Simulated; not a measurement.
**Single-point calculation, with input and output: Mn₃ZnC**

Mn₃ZnC (5 atoms in the cell), computed with DFT LDA, scalar-relativistic, plane waves, PAW, spin-polarised.

The structure derives from a Materials Project entry. Figures and captions count atoms from 1; the log counts them from 0 in places.

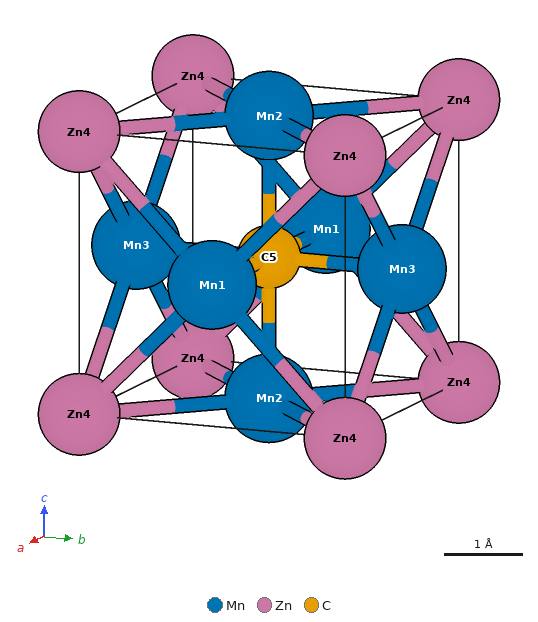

*The structure (ball-and-stick view of the cell of the calculation, seen slightly off an axis; atoms are numbered from 1 in the order of the input).*

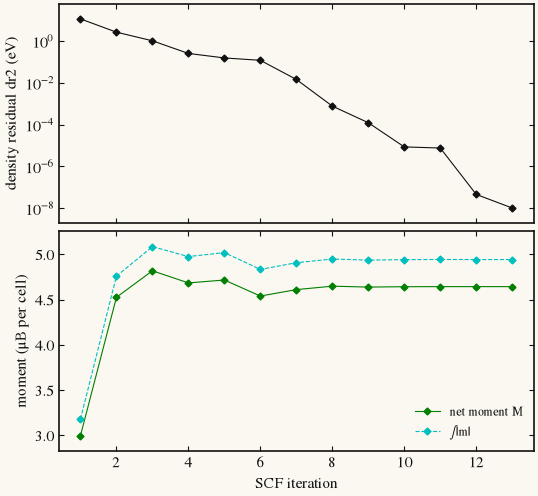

*Convergence of the self-consistent field: density residual dr2 and magnetic moment against the SCF iteration.*

The residual falls at every step. The net moment goes from 3.0 to 4.6 μB per cell.

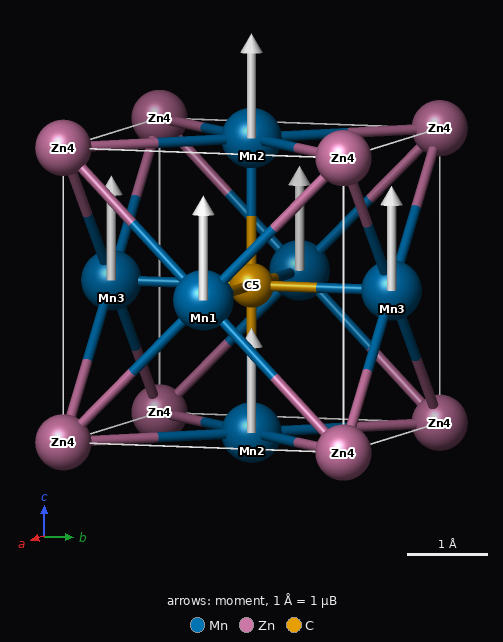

*Magnetic moments of the sites as white arrows (ball-and-stick view of the cell of the calculation, seen slightly off an axis; atoms are numbered from 1 in the order of the input); small moments hardly show. The run is collinear, so the axis drawn is arbitrary.*

Site moments: all 3 Mn atoms (1.33 μB); C5 (−0.08 μB). They are counted near the atoms and needn't add up to the moment of the cell.

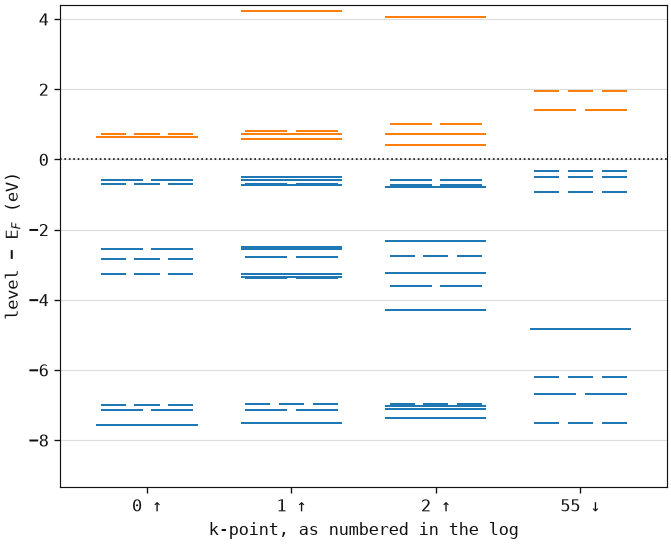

*Kohn–Sham levels near the Fermi level (dotted) at the few k-points that the log prints; levels within 0.02 eV of each other stand side by side.*

The system is metallic on the full mesh.

The input and output of the run follow.

## Input
```yaml
crystal:
  lattice:
    - [3.7417898331, 0.0, 0.0]
    - [0.0, 3.7417898331, 0.0]
    - [0.0, 0.0, 3.7417898331]
  atoms:
    - { symbol: Mn, position: [0.0, 0.5, 0.5], spin: 2.2 }
    - { symbol: Mn, position: [0.5, 0.5, 0.0], spin: 2.2 }
    - { symbol: Mn, position: [0.5, 0.0, 0.5], spin: 2.2 }
    - { symbol: Zn, position: [0.0, 0.0, 0.0] }
    - { symbol: C, position: [0.5, 0.5, 0.5] }
basis:
  ecutwfc: 420
  ecutrho_ratio: 4
kpoints:
  mp_grid: { grid: [10, 10, 10] }
hamiltonian:
  xc: lda
scf:
  occupations: { method: gaussian, width: 0.05 }
output:
  forces: true
  stress: true
  eigenvalues: true
  populations: true
magnetization:
  spin_polarized: true
```

Command:
```bash
dft run input.yaml --threads 2 --pin off --max-ram 5120MiB --backend cpu --events-out ev --progress --plain --runs-dir out
```

## Log
```
Engine: dft, x86_64-unknown-linux-gnu
Pseudopotentials: kind: paw
Pseudopotential: Mn, paw, valence charge 15, recommended cutoff 420 eV (normal), Mn.paw
Pseudopotential: Zn, paw, valence charge 12, recommended cutoff 420 eV (normal), Zn.paw
Pseudopotential: C, paw, valence charge 4, recommended cutoff 420 eV (normal), C.paw
Functional definition: SPW92
  exchange = slater_x
  correlation = pw_c
Crystal: 5 atoms, lattice volume = 52.389 Å³
Basis set: ecut = 420 eV, 1021 PW (Γ)
Bands: 41, of which v1, the nominal top of the filled ones, is band 31 counted from 1 (30 counted from 0)
Symmetry: 48 space group operations
Space group: Pm-3m (ITA 221), of the structure as read, at distance tolerance 3.7e-5 Å
Magnetic group: BNS 221.92 (UNI 1594), of the structure as read, at distance tolerance 3.7e-5 Å
k-points: 56 of 1000
Non-local potential: Mn, projectors of the file, l = 0: 3, l = 1: 2, l = 2: 3, l = 3: 1
Non-local potential: Zn, projectors of the file, l = 0: 2, l = 1: 2, l = 2: 3, l = 3: 1
Non-local potential: C, projectors of the file, l = 0: 2, l = 1: 2, l = 2: 1
PAW form: soft (Blöchl's): semilocal exchange-correlation on the pseudo side does not see the compensation charge
PAW frozen core: Mn, regenerated for the run's functional, and the local potential with it (the file was generated under x = pbe(κ = 0.804, μ = 0.2195149727645171), c = pbe(β = 0.06672455060314922))
PAW frozen core: Zn, regenerated for the run's functional, and the local potential with it (the file was generated under x = pbe(κ = 0.804, μ = 0.2195149727645171), c = pbe(β = 0.06672455060314922))
PAW frozen core: C, regenerated for the run's functional, and the local potential with it (the file was generated under x = pbe(κ = 0.804, μ = 0.2195149727645171), c = pbe(β = 0.06672455060314922))
PAW one-centre angular grid: Mn, 590 points (default); XC on 64 Gauss nodes
PAW one-centre angular grid: Zn, 590 points (default); XC on 64 Gauss nodes
PAW one-centre angular grid: C, 110 points (default); XC on 64 Gauss nodes
Initial density: superposition of atomic densities (chi_scale 0.1, normalization cell, long waves kept (reshape's long-wave potential 0.00 eV rms))
Starting moments: Σ|m| = 6.6 μB on 3 of 5 sites
Initial wavefunctions: pseudopotential atomic-orbital guess
Functional: x = slater, c = lda
SCF iter   1: F=—  HF=-15014.679521 eV  |F-HF|=—  |Δ(HF+E_count)|=         —  Δρ=1.47e-1 (↑1.47e-1 ↓7.22e-2)  dr2=1.15e1  dr2_m=4.02e0  M=2.996 μB ∫|m|=3.179 μB  β_m=0.30  ethr=3.10e-3  ⟨swp⟩=5.8  Hψ=15384  notcnv=0  defer=13
Mixer restart at iter 1: flushing history
preconditioner: auto → Kerker (q_TF=auto, 2.798 Å⁻¹)  [metal: Δε(μ)=0.004 eV  Ē_g=8.079 eV  σ=0.050 eV  W_gap=0.05  n_scr=18 (ndim 8)  ℏωp=31.2 eV  f_vac=0.000  D(μ)=7.25/eV (n_scr^D=92)]
spin=Collinear: Kerker preconditioning applied to the charge; magnetization (m = ρ↑ − ρ↓) channel mixes plain (no charge-response kernel on spin).
SCF iter   2: F=—  HF=-15010.626350 eV  |F-HF|=—  |Δ(HF+E_count)|=    4.05e0  Δρ=3.99e-2 (↑3.99e-2 ↓3.36e-2)  dr2=2.67e0  dr2_m=3.06e-1  M=4.525 μB ∫|m|=4.758 μB  β_m=0.35  ethr=3.10e-3  ⟨swp⟩=3.0  Hψ=8996  notcnv=0  defer=348
SCF iter   3: F=—  HF=-15011.511590 eV  |F-HF|=—  |Δ(HF+E_count)|=   8.85e-1  Δρ=2.05e-2 (↑2.05e-2 ↓1.90e-2)  dr2=1.03e0  dr2_m=6.30e-2  M=4.818 μB ∫|m|=5.085 μB  β_m=0.61  ethr=3.10e-3  ⟨swp⟩=2.2  Hψ=6319  notcnv=0  defer=314
SCF iter   4: F=—  HF=-15013.093318 eV  |F-HF|=—  |Δ(HF+E_count)|=    1.58e0  Δρ=9.19e-3 (↑8.86e-3 ↓9.19e-3)  dr2=2.56e-1  dr2_m=3.92e-3  M=4.684 μB ∫|m|=4.975 μB  β_m=0.78  ethr=1.69e-3  ⟨swp⟩=3.2  Hψ=7887  notcnv=0  defer=313
SCF iter   5: F=—  HF=-15013.168936 eV  |F-HF|=—  |Δ(HF+E_count)|=         —  Δρ=8.58e-3 (↑8.58e-3 ↓6.83e-3)  dr2=1.56e-1  dr2_m=2.68e-3  M=4.716 μB ∫|m|=5.019 μB  β_m=0.78  ethr=4.19e-4  ⟨swp⟩=2.5  Hψ=8432  notcnv=0  defer=291
Mixer restart at iter 5: flushing history
SCF iter   6: F=—  HF=-15013.181191 eV  |F-HF|=—  |Δ(HF+E_count)|=   1.23e-2  Δρ=1.38e-2 (↑1.38e-2 ↓1.04e-2)  dr2=1.20e-1  dr2_m=1.49e-2  M=4.539 μB ∫|m|=4.833 μB  β_m=0.43  ethr=2.57e-4  ⟨swp⟩=3.4  Hψ=9090  notcnv=0  defer=291
SCF iter   7: F=—  HF=-15013.122648 eV  |F-HF|=—  |Δ(HF+E_count)|=   5.85e-2  Δρ=4.77e-3 (↑4.77e-3 ↓3.61e-3)  dr2=1.46e-2  dr2_m=1.73e-3  M=4.610 μB ∫|m|=4.907 μB  β_m=0.78  ethr=1.97e-4  ⟨swp⟩=2.3  Hψ=8432  notcnv=0  defer=294
SCF iter   8: F=—  HF=-15013.119184 eV  |F-HF|=—  |Δ(HF+E_count)|=   3.46e-3  Δρ=1.49e-3 (↑1.49e-3 ↓6.56e-4)  dr2=7.74e-4  dr2_m=2.63e-4  M=4.648 μB ∫|m|=4.948 μB  β_m=0.67  ethr=2.40e-5  ⟨swp⟩=2.4  Hψ=8275  notcnv=0  defer=294
SCF iter   9: F=—  HF=-15013.118706 eV  |F-HF|=—  |Δ(HF+E_count)|=   4.78e-4  Δρ=3.07e-4 (↑3.02e-4 ↓3.07e-4)  dr2=1.24e-4  dr2_m=2.03e-6  M=4.638 μB ∫|m|=4.936 μB  β_m=0.68  ethr=1.27e-6  ⟨swp⟩=2.0  Hψ=8503  notcnv=0  defer=294
SCF iter  10: F=—  HF=-15013.118704 eV  |F-HF|=—  |Δ(HF+E_count)|=   1.64e-6  Δρ=1.76e-4 (↑1.76e-4 ↓1.17e-4)  dr2=8.64e-6  dr2_m=7.17e-6  M=4.642 μB ∫|m|=4.941 μB  β_m=0.78  ethr=2.03e-7  ⟨swp⟩=2.0  Hψ=6559  notcnv=0  defer=294
SCF iter  11: F=—  HF=-15013.118710 eV  |F-HF|=—  |Δ(HF+E_count)|=   5.56e-6  Δρ=1.53e-4 (↑1.53e-4 ↓3.82e-5)  dr2=7.65e-6  dr2_m=3.62e-6  M=4.643 μB ∫|m|=4.943 μB  β_m=0.89  ethr=1.42e-8  ⟨swp⟩=2.0  Hψ=6790  notcnv=0  defer=294
SCF iter  12: F=—  HF=-15013.118707 eV  |F-HF|=—  |Δ(HF+E_count)|=   2.73e-6  Δρ=6.86e-6 (↑4.98e-6 ↓6.86e-6)  dr2=4.60e-8  dr2_m=1.83e-9  M=4.643 μB ∫|m|=4.942 μB  β_m=0.95  ethr=1.25e-8  ⟨swp⟩=2.2  Hψ=6475  notcnv=0  defer=294
SCF iter  13: F=-15013.118707 eV  HF=-15013.118707 eV  |F-HF|=8.47e-9  |Δ(HF+E_count)|=   3.20e-8  Δρ=3.13e-6 (↑2.30e-6 ↓3.13e-6)  dr2=1.03e-8  dr2_m=3.67e-10  M=4.643 μB ∫|m|=4.942 μB  ethr=7.53e-11  ⟨swp⟩=9.0  Hψ=19230  notcnv=0
SCF 1 converged in 13 iterations: F = -15013.118707 eV  dr2 = 1.03e-8
  greatest PAW one-centre occupation: 1.001 electrons in one spin orbital (limit 2), on the Mn atom at site 2 (counted from 0), in its partial waves of l = 1
SCF converged after 13 iterations
Magnetization: 4.6425 μB (32.8213 up, 28.1787 down)
Absolute magnetization: 4.9435 μB (∫|ρ↑−ρ↓|, with the PAW one-centre terms)
Spin contamination: 0.0438 ħ² per cell (⟨S²⟩ above its minimum at these occupations)
Per-site moments (μB) at R_I (Å): [(1.3312031482833266, 0.771744153076875), (1.331203148283327, 0.771744153076875), (1.3312031482833266, 0.771744153076875), (-0.006878757574933775, 1.0914110479634545), (-0.0754511976099304, 0.771744153076875)]
Free energy (F): -15013.118707 eV
Harris-Foulkes:  -15013.118707 eV  (|F-HF|=8.47e-9)
Internal energy: -15013.111285 eV  (E = F + TS)
E sigma→0 (E₀):  -15013.114996 eV
Entropy (-TS):   -0.007422 eV (-1.484 meV/atom)
Fermi energy:    16.604359 eV
--- Per-component energies (eV) ---
  E_band       = -474.272179
  E_kinetic    = 1153.090940
  E_local      = -6741.192575  (includes V_loc(G=0)·N_el)
  E_nonlocal   = 1371.512263
  E_hartree    = 2794.594504
  E_xc         = -530.721083
  E_vxc        = -560.075151  (∫ρ·V_xc dr)
  E_paw        = -5566.248297  (= ΣΔE_a)
  E_vpaw       = -1286.799118  (= ΣTr[D̂ρ^β])
  E_aug_tail   = -0.000430  (compensation charges beyond the density's cutoff)
  E_ewald      = -7496.918440
  E_core_change = 2.771833  (= ΣΔE_core)
  E_smearing   = -0.007422  (= −TS)
  E_closure    = 0.000000  (closes the sum)
  Σ components = -15013.118707   (vs F -15013.118707, Δ=0.00e0)
--- Forces (eV/Å), atoms counted from 1 ---
  atom   1  Mn     0.00000000     0.00000000     0.00000000
  atom   2  Mn     0.00000000     0.00000000     0.00000000
  atom   3  Mn     0.00000000    -0.00000000     0.00000000
  atom   4  Zn     0.00000000     0.00000000     0.00000000
  atom   5  C      0.00000000    -0.00000000     0.00000000
  max |Σ_I F_I| component: 2.30e-28 eV/Å
--- Stress (GPa, compression-positive) ---
       -1.953548       0.000000       0.000000
        0.000000      -1.953548       0.000000
        0.000000       0.000000      -1.953548
  P = ⅓ Tr σ = -1.9535 GPa (-19.535 kbar)
--- Band table (eV; the first three rows and the last of 112) ---
  k-point 0 ↑: bands = ["-62.5896", "-62.5125", "-62.5125", "-31.8921", "-31.8921", "-31.8921", "-31.5954", "-31.5954", "-31.5954", "-31.5545", "-31.5545", "-31.5545", "3.0066", "9.0226", "9.4509", "9.4509", "9.6191", "9.6191", "9.6191", "13.3412", "13.3412", "13.3412", "13.7707", "13.7707", "13.7707", "14.0440", "14.0440", "15.9100", "15.9100", "15.9100", "16.0124", "16.0124", "17.2368", "17.3331", "17.3331", "17.3331", "21.2331", "21.2331", "21.2331", "21.4596", "24.6815"]
  k-point 1 ↑: bands = ["-62.5880", "-62.5142", "-62.5125", "-31.8887", "-31.8887", "-31.8861", "-31.5966", "-31.5966", "-31.5957", "-31.5612", "-31.5567", "-31.5567", "3.0867", "9.0924", "9.4654", "9.4759", "9.6245", "9.6245", "9.6259", "13.2157", "13.2157", "13.2427", "13.3496", "13.8176", "13.8176", "14.0577", "14.1039", "15.8845", "15.9045", "15.9045", "16.0115", "16.1018", "17.1796", "17.3332", "17.4016", "17.4016", "20.8335", "21.3749", "21.3749", "21.7861", "24.6967"]
  k-point 2 ↑: bands = ["-62.5832", "-62.5190", "-62.5125", "-31.8795", "-31.8795", "-31.8690", "-31.6005", "-31.6005", "-31.5967", "-31.5802", "-31.5620", "-31.5620", "3.3115", "9.2301", "9.5032", "9.5888", "9.6387", "9.6387", "9.6438", "12.3242", "12.9847", "12.9847", "13.3725", "13.8433", "13.8433", "13.8631", "14.2780", "15.8169", "15.8840", "15.8840", "16.0076", "16.0116", "17.0137", "17.3336", "17.6017", "17.6017", "20.6715", "21.7499", "21.7499", "21.9448", "24.7460"]
  k-point 55 ↓: bands = ["-60.8998", "-60.8998", "-60.8998", "-30.7774", "-30.3080", "-30.3080", "-30.0389", "-30.0389", "-30.0389", "-29.7821", "-29.7821", "-29.7821", "6.4682", "9.1073", "9.1073", "9.1073", "9.9314", "9.9314", "10.4165", "10.4165", "10.4165", "11.7642", "15.6673", "15.6673", "15.6673", "16.1176", "16.1176", "16.1176", "16.2697", "16.2697", "16.2697", "18.0171", "18.0171", "18.5546", "18.5546", "18.5546", "21.2465", "21.2465", "21.2465", "21.3580", "29.1608"]
--- Löwdin populations: 5 sites ---
  site symbol       q [e]    m [muB]
     0     Mn     14.7822     1.6113
     1     Mn     14.7822     1.6113
     2     Mn     14.7822     1.6113
     3     Zn     11.0242     0.0020
     4      C      4.7472    -0.1208
  spilling = 0.014458 (of n_electrons = 61.000000)
```

## Results in brief

- outcome: converged
- space group (tolerance 0.01 Å): Pm-3m (221)
- electrons treated: 61
- free energy: −15013.1187 eV
- Fermi energy: 16.604 eV
- gap on the k-point mesh: none (metallic)
- net moment of the cell: 4.64 μB
- integrated absolute moment: 4.94 μB
- pressure: −1.95 GPa
- largest force (length of the vector): under 0.001 eV/Å
- hardware: 2 threads of Intel Xeon (Granite Rapids), 32 GiB of memory available, shared host
- wall time: 7.4 s (CPU time 14 s)
- peak memory: 0.55 GiB
